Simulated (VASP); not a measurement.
# A VASP study of CaMoO4 (powellite) (optB86b-vdW): structure first, properties next

How well does optB86b-vdW reproduce what experiment finds for CaMoO4 (powellite)? The cell is relaxed first, and properties follow on it. The steps: relaxing cell and atoms (optB86b-vdW), density, ELF and potential (optB86b-vdW), band structure (optB86b-vdW), total and projected DOS (optB86b-vdW), vibrations at Γ (optB86b-vdW), independent-particle dielectric function (optB86b-vdW) and bands along the symmetry lines (optB86b-vdW + SOC). The start is a cell from a database of measured crystal structures.

Method: optB86b-vdW; plane waves and PAW (Ca_sv, Mo_sv, O), in the first sound run; inputs show where later runs differ, in VASP 6.6.1.

Experimental background.

“The high-pressure behavior of CaMoO4” (2017, arxiv:1709.09825) reports for CaMoO4, tetragonal scheelite, by synchrotron powder XRD (flux-grown crystals): lattice constant a (a axis) 5.224 ± 0.001 Å; lattice constant c (c axis) 11.427 ± 0.002 Å; band gap (direct optical gap from absorption edge) 4.5 ± 0.05 eV [optical absorption-edge gap of a thin platelet; excitonic effects not separated].

### 1. Set-up

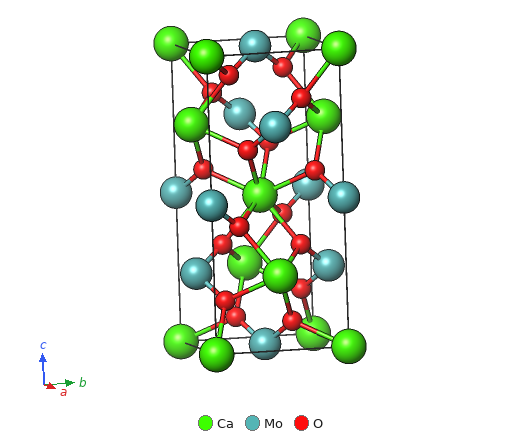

The starting structure, seen slightly off an axis (calcium green, molybdenum teal, oxygen red). This picture shows the conventional cell, with its axes. Some periodic images of atoms are drawn too.

### 2. Relaxing cell and atoms (optB86b-vdW)

The start need not lie at this functional's minimum. ISIF = 3 frees volume, shape and positions, and EDIFFG sets the threshold on forces and stress at which the search stops. optB86b-vdW pairs nonlocal correlation with a less repulsive exchange of B86b form. LUSE_VDW switches on a nonlocal correlation term for dispersion.

The input, INCAR:

```
SYSTEM = CaMoO4
PREC = Accurate
ENCUT = 520
EDIFF = 1E-06
NELM = 100
ISMEAR = 0
SIGMA = 0.05
LREAL = .FALSE.
ALGO = Normal
GGA = MK
AGGAC = 0
LUSE_VDW = .TRUE.
PARAM1 = 0.1234
PARAM2 = 1
LASPH = .TRUE.
NBANDS = 60
LORBIT = 11
LWAVE = .FALSE.
LCHARG = .FALSE.
KPAR = 8
IBRION = 2
NSW = 60
ISIF = 3
EDIFFG = -0.01
```

The input, POSCAR:

```
CaMoO4
1.0
   -5.2236000000      0.0000000000      0.0000000000
    0.0000000000      5.2236000000      0.0000000000
    2.6118000000     -2.6118000000     -5.7142500000
Ca Mo O
2 2 8
Direct
    0.7500000000      0.2500000000      0.5000000000
    0.0000000000      0.0000000000      0.0000000000
    0.2500000000      0.7500000000      0.5000000000
    0.5000000000      0.5000000000      0.0000000000
    0.0175400000      0.9089600000      0.3312000000
    0.6589600000      0.5636600000      0.8312000000
    0.3136600000      0.4222400000      0.3312000000
    0.1722400000      0.2675400000      0.8312000000
    0.7324600000      0.3410400000      0.1688000000
    0.0910400000      0.6863400000      0.6688000000
    0.4363400000      0.8277600000      0.1688000000
    0.5777600000      0.9824600000      0.6688000000
```

The input, KPOINTS:

```
Automatic mesh
0
Gamma
6 6 6
0 0 0
```

PAW data sets: Ca_sv, Mo_sv and O (PBE family, release 64).

Launch:

```console
$ mpirun -np 8 vasp_std
```

Log:

```text
[banner, memory and clock lines left out]
running    8 mpi-ranks, on    1 nodes
 distrk:  each k-point on    1 cores,    8 groups
 distr:  one band on    1 cores,    1 groups

 POSCAR found type information on POSCAR CaMoO
 POSCAR found :  3 types and      12 ions
|                                                                             |
|           W    W    AA    RRRRR   N    N  II  N    N   GGGG   !!!           |
|           W    W   A  A   R    R  NN   N  II  NN   N  G    G  !!!           |
|           W    W  A    A  R    R  N N  N  II  N N  N  G       !!!           |
|           W WW W  AAAAAA  RRRRR   N  N N  II  N  N N  G  GGG   !            |
|           WW  WW  A    A  R   R   N   NN  II  N   NN  G    G                |
|           W    W  A    A  R    R  N    N  II  N    N   GGGG   !!!           |
|                                                                             |
|     For optimal performance we recommend to set                             |
|       NCORE = 2 up to number-of-cores-per-socket                            |
|     NCORE specifies how many cores store one orbital (NPAR=cpu/NCORE).      |
|     This setting can greatly improve the performance of VASP for DFT.       |
|     The default, NCORE=1 might be grossly inefficient on modern             |
|     multi-core architectures or massively parallel machines. Do your        |
|     Unfortunately you need to use the default for GW and RPA                |
|     calculations (for HF NCORE is supported but not extensively tested      |
|     yet).                                                                   |
|                                                                             |

|                                                                             |
|               ----> ADVICE to this user running VASP <----                  |
|                                                                             |
|     You have switched on vdW-DFT.                                           |
|     This routine was written and supplied by Jiri Klimes. We recommend      |
|     that you carefully read and cite the following publications:            |
|       J. Klimes, D.R. Bowler, A. Michelides                                 |
|          J. Phys.: Cond Matt. 22 022201 (2010)                              |
|       J. Klimes, D.R. Bowler, A. Michelides                                 |
|          Phys. Rev. B. 83, 195131 (2011)                                    |
|     and references therein.                                                 |
|                                                                             |

|                                                                             |
|               ----> ADVICE to this user running VASP <----                  |
|                                                                             |
|     You enforced a specific xc type in the INCAR file but a different       |
|     [... a line on the potential file left out ...]
|     I HOPE YOU KNOW WHAT YOU ARE DOING!                                     |
|                                                                             |

 LDA part: xc-table for (Slater+PW92), standard interpolation
 POSCAR, INCAR and KPOINTS ok, starting setup
 FFT: planning ... GRIDC
 FFT: planning ... GRID_SOFT
 FFT: planning ... GRID
 WAVECAR not read
 entering main loop
       N       E                     dE             d eps       ncg     rms          rms(c)
DAV:   1     0.106809792803E+04    0.10681E+04   -0.54515E+04  4328   0.162E+03
DAV:   2    -0.179312925753E+02   -0.10860E+04   -0.10527E+04  5264   0.467E+02
DAV:   3    -0.945472699770E+02   -0.76616E+02   -0.76189E+02  5624   0.130E+02
DAV:   4    -0.968239126771E+02   -0.22766E+01   -0.22714E+01  6552   0.200E+01
DAV:   5    -0.969154397447E+02   -0.91527E-01   -0.91486E-01  6248   0.317E+00    0.897E+01
DAV:   6    -0.758231910819E+02    0.21092E+02   -0.14942E+02  5124   0.577E+01    0.163E+01
DAV:   7    -0.747057048205E+02    0.11175E+01   -0.40360E+01  4908   0.313E+01    0.244E+01
DAV:   8    -0.737654392678E+02    0.94027E+00   -0.30315E+00  5000   0.104E+01    0.287E+00
DAV:   9    -0.737808712381E+02   -0.15432E-01   -0.25363E-01  5952   0.224E+00    0.123E+00
DAV:  10    -0.737788973181E+02    0.19739E-02   -0.36986E-02  5656   0.127E+00    0.325E-01
DAV:  11    -0.737787084265E+02    0.18889E-03   -0.76872E-03  5732   0.422E-01    0.133E-01
DAV:  12    -0.737789061141E+02   -0.19769E-03   -0.89189E-04  5856   0.169E-01    0.925E-02
DAV:  13    -0.737788944779E+02    0.11636E-04   -0.11914E-04  5372   0.581E-02    0.154E-02
DAV:  14    -0.737788961033E+02   -0.16255E-05   -0.86642E-06  4976   0.142E-02    0.143E-02
DAV:  15    -0.737788949719E+02    0.11315E-05   -0.35777E-06  3844   0.115E-02    0.197E-03
DAV:  16    -0.737788950360E+02   -0.64107E-07   -0.50377E-07  2616   0.363E-03
   1 F= -.73778895E+02 E0= -.73778895E+02  d E =-.737789E+02
 curvature:   0.00 expect dE= 0.000E+00 dE for cont linesearch  0.000E+00
 trial: gam= 0.00000 g(F)=  0.153E+00 g(S)=  0.771E-01 ort = 0.000E+00 (trialstep = 0.100E+01)
 search vector abs. value=  0.230E+00
 bond charge predicted
       N       E                     dE             d eps       ncg     rms          rms(c)
DAV:   1    -0.740619396058E+02   -0.28304E+00   -0.58188E+01  4320   0.416E+01    0.157E+01
DAV:   2    -0.737200717158E+02    0.34187E+00   -0.15716E+00  4732   0.697E+00    0.573E+00
DAV:   3    -0.736477555338E+02    0.72316E-01   -0.53966E-01  5332   0.337E+00    0.266E+00
DAV:   4    -0.736145200873E+02    0.33235E-01   -0.69945E-02  5012   0.173E+00    0.357E-01
DAV:   5    -0.736140803792E+02    0.43971E-03   -0.22814E-02  6324   0.592E-01    0.154E-01
DAV:   6    -0.736144446461E+02   -0.36427E-03   -0.27884E-03  6820   0.165E-01    0.824E-02
DAV:   7    -0.736146760779E+02   -0.23143E-03   -0.54698E-04  6532   0.127E-01    0.559E-02
DAV:   8    -0.736146483979E+02    0.27680E-04   -0.17876E-04  5624   0.630E-02    0.814E-03
DAV:   9    -0.736146495554E+02   -0.11575E-05   -0.23719E-05  6464   0.153E-02    0.637E-03
DAV:  10    -0.736146487198E+02    0.83561E-06   -0.31469E-06  3872   0.763E-03
   2 F= -.73614649E+02 E0= -.73614649E+02  d E =0.164246E+00
[... from here on, the cycles between the ionic steps are left out ...]
   3 F= -.73810799E+02 E0= -.73810799E+02  d E =-.319038E-01
   4 F= -.73810805E+02 E0= -.73810805E+02  d E =-.319101E-01
   5 F= -.73813279E+02 E0= -.73813279E+02  d E =-.247367E-02
   6 F= -.73814191E+02 E0= -.73814191E+02  d E =-.338623E-02
   7 F= -.73814215E+02 E0= -.73814215E+02  d E =-.340970E-02
   8 F= -.73814658E+02 E0= -.73814658E+02  d E =-.443507E-03
   9 F= -.73814964E+02 E0= -.73814964E+02  d E =-.748731E-03
  10 F= -.73815072E+02 E0= -.73815072E+02  d E =-.108688E-03
  11 F= -.73815366E+02 E0= -.73815366E+02  d E =-.402624E-03
  12 F= -.73815802E+02 E0= -.73815802E+02  d E =-.838811E-03
 curvature:  -1.77 expect dE=-0.137E-02 dE for cont linesearch -0.190E-03
 ZBRENT: increasing intervall
 opt :   0.8524  next Energy=   -73.816123 (dE=-0.116E-02)
 bond charge predicted
       N       E                     dE             d eps       ncg     rms          rms(c)
DAV:   1    -0.738156630937E+02    0.14022E-03   -0.12267E+00  4320   0.493E+00    0.472E-01
DAV:   2    -0.738164202635E+02   -0.75717E-03   -0.21723E-02  4884   0.693E-01    0.129E-01
DAV:   3    -0.738161353588E+02    0.28490E-03   -0.85751E-04  5352   0.140E-01    0.668E-02
DAV:   4    -0.738160739400E+02    0.61419E-04   -0.22062E-04  5452   0.939E-02    0.608E-02
DAV:   5    -0.738160678670E+02    0.60730E-05   -0.37017E-05  6220   0.317E-02    0.255E-02
DAV:   6    -0.738160701019E+02   -0.22349E-05   -0.12382E-05  6048   0.144E-02    0.922E-03
DAV:   7    -0.738160714169E+02   -0.13151E-05   -0.11337E-06  2672   0.619E-03    0.971E-04
DAV:   8    -0.738160715022E+02   -0.85229E-07   -0.25528E-07  2496   0.277E-03
  13 F= -.73816072E+02 E0= -.73816072E+02  d E =-.110790E-02
 curvature:  -2.99 expect dE=-0.127E-03 dE for cont linesearch -0.120E-04
 trial: gam= 0.00000 g(F)=  0.125E-04 g(S)=  0.299E-04 ort =-0.294E-03 (trialstep = 0.201E+00)
 search vector abs. value=  0.424E-04
 reached required accuracy - stopping structural energy minimisation
```

It took 30 min on 8 MPI ranks of AMD EPYC 7R43, shared host; peak memory 7.2 GiB; 4 h of CPU time.

Lines that name or quote the potential files are left out of all logs, and their timing lines are given in words.

From OUTCAR (step 2):

```text
ion  position               nearest neighbor table
   1  0.750  0.250  0.500-   6 2.44  11 2.44   9 2.44   8 2.44   5 2.47  12 2.47   7 2.47  10 2.47

  LATTYP: Found a body centered tetragonal cell.
 ALAT       =     5.2236000000
 C/A-ratio  =     2.1878589479

 Subroutine GETGRP returns: Found  8 space group operations
 (whereof  4 operations were pure point group operations)

The static configuration has the point symmetry S_4 .
 The point group associated with its full space group is C_4h.

 Found     36 irreducible k-points:

   k-points           NKPTS =     36   k-points in BZ     NKDIM =     36   number of bands    NBANDS=     60

   dimension x,y,z NGX =    40 NGY =   40 NGZ =   54
   dimension x,y,z NGXF=    80 NGYF=   80 NGZF=  108

   ENCUT  =  520.0 eV  38.22 Ry    6.18 a.u.   9.71  9.71 12.65*2*pi/ulx,y,z

   NELECT =      96.0000    total number of electrons

 k-points in reciprocal lattice and weights: Automatic mesh
   0.00000000  0.00000000  0.00000000       0.005
   0.16666667  0.00000000  0.00000000       0.037
   0.33333333  0.00000000  0.00000000       0.037
   0.50000000  0.00000000  0.00000000       0.019
   0.16666667  0.16666667  0.00000000       0.037
   0.33333333  0.16666667  0.00000000       0.037
   0.16666667  0.33333333  0.50000000       0.037
   0.50000000  0.16666667  0.00000000       0.037
   0.16666667  0.50000000  0.33333333       0.037
[...]
0.16666667  0.16666667  0.33333333       0.019
   0.00000000  0.00000000  0.50000000       0.005

 average (electrostatic) potential at core
       1 -43.9584       2 -43.9584       3 -79.2576       4 -79.2576       5 -71.2849
       6 -71.2849       7 -71.2849       8 -71.2849       9 -71.2849      10 -71.2849
      11 -71.2849      12 -71.2849

 E-fermi :   2.7466

 k-point     1 :       0.0000    0.0000    0.0000
  band No.  band energies     occupation
    ...
     44       1.2419      2.00000
     45       1.7194      2.00000
     46       2.0526      2.00000
     47       2.3780      2.00000
     48       2.3780      2.00000
     49       5.6941      0.00000
     50       6.1158      0.00000
     51       6.4126      0.00000
     52       6.4536      0.00000
     53       7.8608      0.00000
    ...

 k-point     2 :       0.1667    0.0000    0.0000
  band No.  band energies     occupation
    ...
     44       1.4484      2.00000
     45       1.6538      2.00000
     46       2.0652      2.00000
     47       2.2828      2.00000
     48       2.2949      2.00000
     49       5.7671      0.00000
     50       6.1481      0.00000
     51       6.3893      0.00000
     52       6.4562      0.00000
     53       7.8372      0.00000
    ...

 k-point     3 :       0.3333    0.0000    0.0000
  band No.  band energies     occupation
    ...
     44       1.6182      2.00000
     45       1.7238      2.00000
     46       1.9538      2.00000
     47       2.1053      2.00000
     48       2.1744      2.00000
     49       5.9380      0.00000
     50       6.2293      0.00000
     51       6.2671      0.00000
     52       6.4885      0.00000
     53       7.7553      0.00000
    ...

Total vdW correction in eV:     17.6242263

  Total        0.0310895      0.0310895      0.0741735      0.0000000      0.0000000      0.0000000
  in kB        0.3200739      0.3200739      0.7636339      0.0000001      0.0000000      0.0000000
  external PRESSURE =       0.4679272 kB  Pullay stress =       0.0000000 kB

  energy-cutoff  :      520.00
  volume of cell :      155.62
      direct lattice vectors                 reciprocal lattice vectors
    -5.230146865  0.000000009 -0.000000000    -0.191199220  0.000000000 -0.087886738
     0.000000009  5.230146865 -0.000000000     0.000000000  0.191199220 -0.087886738
     2.615073428 -2.615073437 -5.689140478     0.000000000 -0.000000000 -0.175773476

 POSITION                                       TOTAL-FORCE (eV/Angst)
 -----------------------------------------------------------------------------------
     -2.61507      0.00000     -2.84457        -0.000000     -0.000000     -0.000000
     -0.00000      0.00000     -0.00000        -0.000000     -0.000000     -0.000000
      0.00000      2.61507     -2.84457        -0.000000     -0.000000     -0.000000
     -2.61507      2.61507     -0.00000        -0.000000     -0.000000     -0.000000
      0.79357      3.88883     -1.87298         0.002703      0.004988     -0.000576
     -1.27376      0.79357     -4.71755        -0.004988      0.002703     -0.000576
     -0.79357      1.34132     -1.87298        -0.002703     -0.004988     -0.000576
      1.27376     -0.79357     -4.71755         0.004988     -0.002703     -0.000576
     -3.40864      1.34132     -0.97160        -0.002703     -0.004988      0.000576
      1.27376      1.82150     -3.81617         0.004988     -0.002703      0.000576
     -1.82150      3.88883     -0.97160         0.002703      0.004988      0.000576
     -1.27376      3.40864     -3.81617        -0.004988      0.002703      0.000576
 -----------------------------------------------------------------------------------
    total drift:                               -0.000000     -0.000000      0.000000

  FREE ENERGIE OF THE ION-ELECTRON SYSTEM (eV)
  ---------------------------------------------------
  free  energy   TOTEN  =       -73.8160715022 eV

  energy  without entropy=      -73.8160715022  energy(sigma->0) =      -73.81607150

Total vdW correction in eV:     17.6242195

 reached required accuracy - stopping structural energy minimisation

 total charge
# of ion       s       p       d       tot
------------------------------------------
    1        2.020   5.863   0.218   8.102
    2        2.020   5.863   0.218   8.102
    3        2.449   6.343   3.972  12.764
    4        2.449   6.343   3.972  12.764
    5        1.576   3.453   0.000   5.029
    6        1.576   3.453   0.000   5.029
    7        1.576   3.453   0.000   5.029
    8        1.576   3.453   0.000   5.029
    9        1.576   3.453   0.000   5.029
   10        1.576   3.453   0.000   5.029
   11        1.576   3.453   0.000   5.029
   12        1.576   3.453   0.000   5.029
--------------------------------------------------
tot         21.546  52.037   8.379  81.962

[... 3 further parts left out ...]
```

CONTCAR:

```
CaMoO4
   1.00000000000000
    -5.2301468654011138    0.0000000086260376   -0.0000000000000000
     0.0000000086260376    5.2301468654011138   -0.0000000000000000
     2.6150734283875376   -2.6150734370135758   -5.6891404777897634
  Ca              Mo              O
     2     2     8
Direct
     0.7500000000000000    0.2500000000000000    0.5000000000000000
     0.0000000000000000    0.0000000000000000    0.0000000000000000
     0.2500000000000000    0.7500000000000000    0.5000000000000000
     0.5000000000000000    0.5000000000000000    0.0000000000000000
     0.0128795632551390    0.9081508654692174    0.3292193515521668
     0.6581508654692174    0.5663397882970207    0.8292193515521669
     0.3163397882970208    0.4210684860829494    0.3292193515521668
     0.1710684860829495    0.2628795632551391    0.8292193515521669
     0.7371204367448609    0.3418491345307828    0.1707806484478332
     0.0918491345307826    0.6836602117029793    0.6707806484478331
     0.4336602117029792    0.8289315139170507    0.1707806484478332
     0.5789315139170507    0.9871204367448609    0.6707806484478331
```

The gap is read on the k-mesh alone, so it is an upper bound where the band edges lie off the mesh. The PAW data sets were made with PBE, which is usual practice but a small mismatch for other functionals. The run keeps the 8 symmetry operations of its start, so it cannot find a distortion of lower symmetry.

[end of part 1 of 6]

[Lines on the potential files, build, host, timing and source positions are cut from VASP's logs without a mark.]

[Logs are printed without paths, hosts, clocks, repeated set-up lines and the standing remarks that a program may print on its own settings, such as how far it seeks lower states.]

[Hosts, paths, dates, database ids (printed as entryN), source tags and the programs' standing remarks are cut or masked in the printed files.]

[A measured line is paired with the nearest computed mode of its activity, which favours agreement.]

[In band tables of VASP the shares of atoms and orbitals are scaled to a sum of 1 inside the atoms' spheres.]
